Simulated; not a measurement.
## Run report: Sb, field-gradient calculation

- system: Sb (1 atom in the cell)
- method: DFT, PBEsol, PAW with the program's default frozen-core files, scalar-relativistic, no spin polarisation

The structure derives from an entry of the Crystallography Open Database. It belongs to a series of runs on one base structure; here: equal xy, yz and zx shear strains of +3 %, PAW files. Figures and captions count atoms from 1; the log counts them from 0 in places.

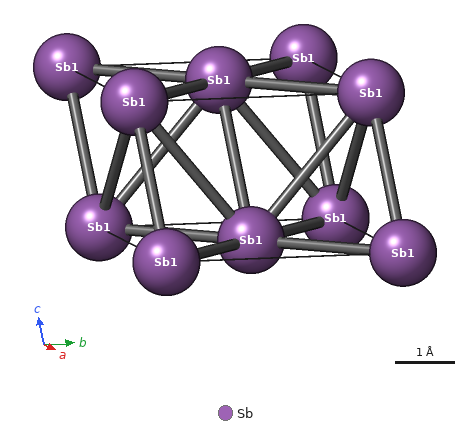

The structure as given in the input (ball-and-stick view of the cell 2 times as large as that of the calculation, set on its symmetry axes, seen slightly off an axis; atoms are numbered from 1 in the order of the input). Near neighbours in the crystal (not all of them lie inside the picture): Sb has 12 Sb at 3.01 to 3.36 Å.

## Input file
```yaml
crystal:
  lattice:
    - [-1.445225, 1.519625, 2.48]
    - [1.519625, -1.445225, 2.48]
    - [1.490375, 1.490375, -2.43485]
  atoms:
    - { symbol: Sb, position: [0.0, 0.0, 0.0] }
kpoints:
  mp_grid: { grid: [19, 19, 19] }
scf:
  occupations: { method: fermi_dirac, width: 0.05 }
hamiltonian:
  xc: pbesol
  pseudopotentials: { kind: paw }
output:
  forces: true
  stress: true
  eigenvalues: true
  efg: { contact_densities: true }
  write_density: true
  write_potential: true
  elf: true
  volumetric_format: npy
```

Command:
```bash
dft run input.yaml --threads 1 --pin off --max-ram 3072MiB --backend cpu --events-out ev --progress --plain --runs-dir out
```

## Output
```
Sb: output.efg is read without spin–orbit coupling, which moves field gradients at and beside such atoms by some per cent and up to a factor of two; PAW files take it under magnetization.noncollinear and magnetization.spin_orbit
Engine: dft, aarch64-unknown-linux-gnu
Pseudopotentials: kind: paw
Pseudopotential: Sb, paw, valence charge 15, recommended cutoff 420 eV (normal), Sb.paw
Functional definition: PBEsol
  exchange = pbesol_x
  correlation = pbesol_c
Crystal: 1 atoms, lattice volume = 22.454 Å³
Basis set: ecut = 420 eV, 435 PW (Γ), exchange–correlation on 48×48×48 points (8 copies of the dense FFT grid, shifted against one another)
Bands: 12, of which v1, the nominal top of the filled ones, is band 8 counted from 1 (7 counted from 0)
Symmetry: 4 space group operations
Space group: C2/m (ITA 12), of the structure as read, at distance tolerance 2.8e-5 Å
k-points: 1810 of 6859
Non-local potential: Sb, projectors of the file, l = 0: 2, l = 1: 2, l = 2: 2, l = 3: 2
PAW form: soft (Blöchl's): semilocal exchange-correlation on the pseudo side does not see the compensation charge
PAW frozen core: Sb, regenerated for the run's functional, and the local potential with it (the file was generated under x = pbe(κ = 0.804, μ = 0.2195149727645171), c = pbe(β = 0.06672455060314922))
PAW one-centre angular grid: Sb, 590 points (default); XC on 64 Gauss nodes
Initial density: superposition of atomic densities (neutral atoms: chi_scale 0, normalization atom), corrected by the library's trained network
Initial wavefunctions: pseudopotential atomic-orbital guess
Functional: x = pbesol(κ = 0.804, μ = 0.12345679012345678), c = pbesol(β = 0.046)
SCF iter   1: F=—  HF=-6407.679279 eV  |F-HF|=—  |Δ(HF+E_count)|=         —  Δρ=3.41e-3  dr2=1.23e-3  ethr=1.77e-3  ⟨swp⟩=5.1  Hψ=128214  notcnv=0
preconditioner: auto → Kerker (q_TF=auto, 2.551 Å⁻¹)  [metal: Δε(μ)=0.006 eV  Ē_g=29.337 eV  σ=0.050 eV  W_gap=0.03  n_scr=10 (ndim 8)  ℏωp=30.3 eV  f_vac=0.000  D(μ)=0.57/eV (n_scr^D=0)]
SCF iter   2: F=—  HF=-6407.678461 eV  |F-HF|=—  |Δ(HF+E_count)|=   8.18e-4  Δρ=1.91e-3  dr2=4.46e-4  ethr=8.18e-6  ⟨swp⟩=1.8  Hψ=37831  notcnv=0
SCF iter   3: F=—  HF=-6407.678344 eV  |F-HF|=—  |Δ(HF+E_count)|=   1.16e-4  Δρ=2.86e-4  dr2=1.43e-5  ethr=2.97e-6  ⟨swp⟩=2.1  Hψ=34338  notcnv=0
SCF iter   4: F=—  HF=-6407.678339 eV  |F-HF|=—  |Δ(HF+E_count)|=   5.58e-6  Δρ=2.00e-4  dr2=7.47e-6  ethr=9.54e-8  ⟨swp⟩=2.0  Hψ=34769  notcnv=0
SCF iter   5: F=—  HF=-6407.678334 eV  |F-HF|=—  |Δ(HF+E_count)|=   4.30e-6  Δρ=6.95e-5  dr2=1.11e-6  ethr=4.98e-8  ⟨swp⟩=2.9  Hψ=38135  notcnv=0
SCF iter   6: F=-6407.678334 eV  HF=-6407.678334 eV  |F-HF|=7.39e-8  |Δ(HF+E_count)|=   6.07e-7  Δρ=1.74e-5  dr2=6.89e-8  ethr=6.67e-10  ⟨swp⟩=7.1  Hψ=129743  notcnv=0
SCF 1 converged in 6 iterations: F = -6407.678334 eV  dr2 = 6.89e-8
  greatest PAW one-centre occupation: 0.997 electrons in one spin orbital (limit 2), on the Sb atom at site 0 (counted from 0), in its partial waves of l = 2
SCF converged after 6 iterations
Free energy (F): -6407.678334 eV
Harris-Foulkes:  -6407.678334 eV  (|F-HF|=7.39e-8)
Internal energy: -6407.673654 eV  (E = F + TS)
E sigma→0 (E₀):  -6407.675994 eV
Entropy (-TS):   -0.004680 eV (-4.680 meV/atom)
Fermi energy:    14.715098 eV
--- Per-component energies (eV) ---
  E_band       = -101.687231
  E_kinetic    = 210.622100
  E_local      = -1290.060910  (includes V_loc(G=0)·N_el)
  E_nonlocal   = 364.207925
  E_hartree    = 602.938379
  E_xc         = -139.354505
  E_vxc        = -99.045893  (∫ρ·V_xc dr)
  E_paw        = -4499.310312  (= ΣΔE_a)
  E_vpaw       = -493.299187  (= ΣTr[D̂ρ^β])
  E_aug_tail   = -0.000002  (compensation charges beyond the density's cutoff)
  E_ewald      = -1657.048184
  E_core_change = 0.331857  (= ΣΔE_core)
  E_smearing   = -0.004680  (= −TS)
  E_closure    = 0.000000  (closes the sum)
  Σ components = -6407.678334   (vs F -6407.678334, Δ=0.00e0)
--- Forces (eV/Å), atoms counted from 1 ---
  atom   1  Sb     0.00000000    -0.00000000     0.00000000
  max |Σ_I F_I| component: 2.47e-32 eV/Å
--- Stress (GPa, compression-positive) ---
       15.702543       1.114757       0.231829
        1.114757      15.702543       0.231829
        0.231829       0.231829      14.532995
  P = ⅓ Tr σ = 15.3127 GPa (153.127 kbar)
--- PAW observables at the nuclei: V_zz in 10²¹ V/m², potentials from the cell's mean, atoms counted from 1 ---
  atom   1  Sb V_zz =    +3.639562   η = 0.2371   by run symmetry: allowed
            electrostatic potential = -8415.298376 V   contact ρ = 1348211.336466 e/Å³
--- Band table (eV; the first three rows and the last of 1810) ---
  k-point 0: bands = ["-14.7313", "-14.6347", "-14.6109", "-14.5999", "-14.5209", "0.1766", "20.9549", "21.3398", "21.7698", "25.1777", "25.4003", "26.6045"]
  k-point 1: bands = ["-14.7231", "-14.6316", "-14.6135", "-14.5985", "-14.5237", "0.2698", "20.6338", "20.7650", "21.4341", "24.3951", "26.1188", "26.2371"]
  k-point 2: bands = ["-14.6995", "-14.6229", "-14.6209", "-14.5944", "-14.5316", "0.5496", "19.6087", "19.8584", "20.5875", "23.2905", "26.2228", "27.6008"]
  k-point 1809: bands = ["-14.7737", "-14.6685", "-14.4982", "-14.4940", "-14.4886", "5.5414", "7.9988", "16.0687", "16.7723", "20.7949", "21.5574", "35.5405"]
```

## File rho_z.tsv
```
# z_ang	rho[e/angstrom^3]
# format = dft-planar-average/11
# lattice	-1.445225000	1.519625000	2.480000000
# lattice	1.519625000	-1.445225000	2.480000000
# lattice	1.490375000	1.490375000	-2.434850000
# sites	1
# site	51	0.000000000	0.000000000	0.000000000
0.000000	1.447739e0
0.134183	1.393356e0
0.268366	1.245342e0
0.402549	1.042140e0
0.536732	8.289531e-1
0.670915	6.412606e-1
0.805098	4.964666e-1
0.939281	3.953513e-1
1.073464	3.292862e-1
1.207647	2.876685e-1
1.341830	2.622905e-1
1.476013	2.484115e-1
1.610196	2.439615e-1
1.744379	2.484115e-1
1.878562	2.622905e-1
2.012746	2.876685e-1
2.146929	3.292862e-1
2.281112	3.953513e-1
2.415295	4.964666e-1
2.549478	6.412606e-1
2.683661	8.289531e-1
2.817844	1.042140e0
2.952027	1.245342e0
3.086210	1.393356e0
```

## File v_z.tsv
```
# z_ang	v_es[eV]	v_tot[eV]
# format = dft-planar-average/11
# xc	pbesol
# density_cutoff_ev	1680
# datasets	Sb=:simpson_from_first_knot:soft:shift=-1269804
# lattice	-1.445225000	1.519625000	2.480000000
# lattice	1.519625000	-1.445225000	2.480000000
# lattice	1.490375000	1.490375000	-2.434850000
# sites	1
# site	51	0.000000000	0.000000000	0.000000000
0.000000	5.487083e0	-7.060081e0
0.134183	5.551069e0	-6.954862e0
0.268366	5.743605e0	-6.640610e0
0.402549	6.065966e0	-6.121689e0
0.536732	6.519502e0	-5.407630e0
0.670915	7.104052e0	-4.517390e0
0.805098	7.815186e0	-3.480669e0
0.939281	8.637755e0	-2.340698e0
1.073464	9.536218e0	-1.160232e0
1.207647	1.044357e1	-2.525834e-2
1.341830	1.125769e1	9.559716e-1
1.476013	1.184205e1	1.645268e0
1.610196	1.205726e1	1.896975e0
1.744379	1.184205e1	1.645268e0
1.878562	1.125769e1	9.559716e-1
2.012746	1.044357e1	-2.525834e-2
2.146929	9.536218e0	-1.160232e0
2.281112	8.637755e0	-2.340698e0
2.415295	7.815186e0	-3.480669e0
2.549478	7.104052e0	-4.517390e0
2.683661	6.519502e0	-5.407630e0
2.817844	6.065966e0	-6.121689e0
2.952027	5.743605e0	-6.640610e0
3.086210	5.551069e0	-6.954862e0
```

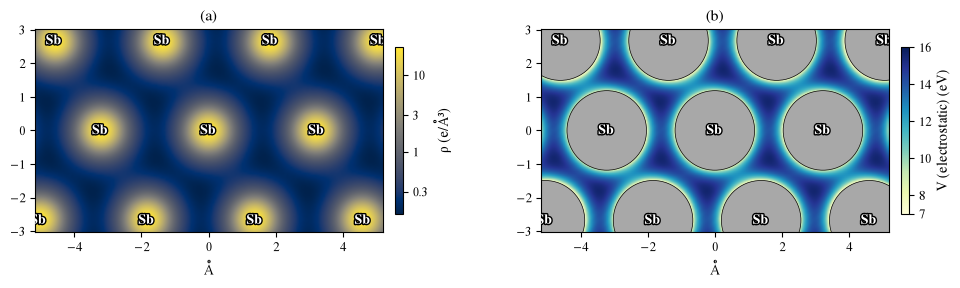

(a) valence charge density (pseudo); (b) electrostatic potential (local pseudopotential plus Hartree) felt by an electron on the (11̄0) plane of the conventional cell. Grey discs, where drawn, cover atomic cores. The section cuts through Sb sites. Sb–Sb (3.01 Å): ρ is about 0.28 e/Å³ halfway. Sb–Sb (3.22 Å): ρ at the midpoint is about 0.2 e/Å³. Away from the nuclei the density in this plane falls to 0.15 e/Å³ at its lowest. Outside the cores the potential energy rises away from the atoms and is highest about 1.8 Å from the nearest atoms; outside the discs it spans about 8 eV, and its zero is arbitrary. In a PAW calculation such maps are meaningful between the atoms, not at the nuclei.

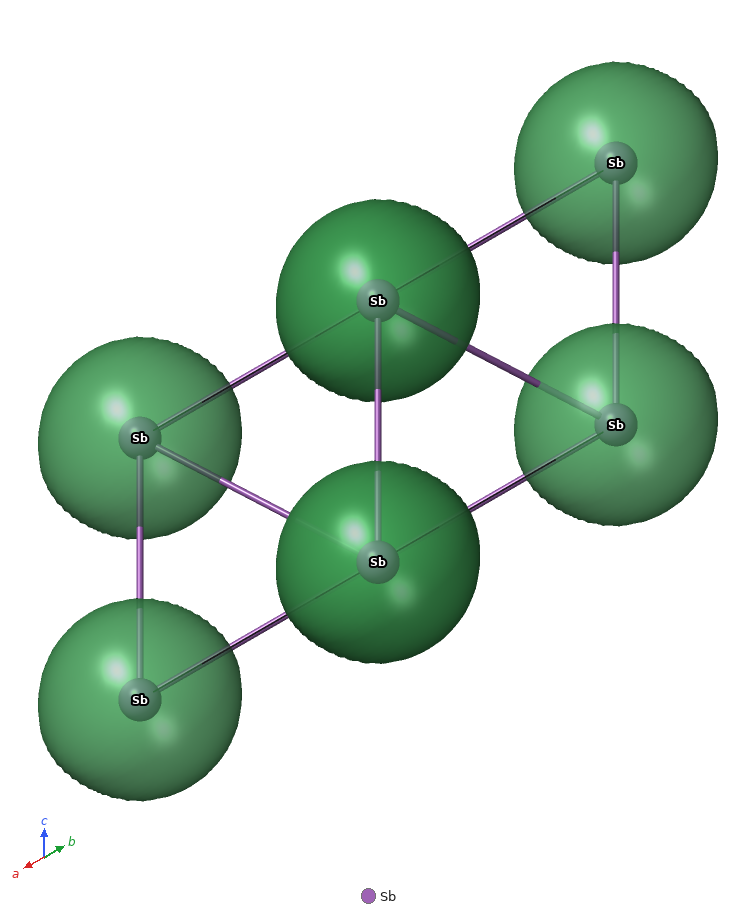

Isosurface of the valence pseudo-density at 0.4 e/Å³ (green), seen along [110]. Sticks mark near contacts. The outline is the cell set on symmetry axes. At this value the density breaks into separate islands; it holds about 75 % of the electrons treated as valence (semicore included). It is pinched off along the Sb–Sb (3.01 Å), Sb–Sb (3.22 Å) and Sb–Sb (3.36 Å) contacts. On the grid the lowest density along these lines, outside the cores, is 0.28 e/Å³ (Sb–Sb, 3.01 Å), 0.2 e/Å³ (Sb–Sb, 3.22 Å) and 0.16 e/Å³ (Sb–Sb, 3.36 Å).

## Summary

```tsv
quantity	value
outcome	converged
space group (tolerance 0.01 Å)	C2/m (12)
electrons treated	15
free energy	−6407.6783 eV
Fermi energy	14.715 eV
pressure	15.31 GPa
field gradient V_zz (10²¹ V/m²)	Sb 3.64
largest force (length of the vector)	under 0.001 eV/Å
hardware	1 thread of Arm Neoverse V2, 112 GiB of memory available, shared host
wall time	37 s
peak memory	0.69 GiB
```

## Notes

The program warns: the field gradients leave out spin–orbit coupling. The cell is under a pressure of 15.3 GPa at this level, so it is not at its equilibrium volume.
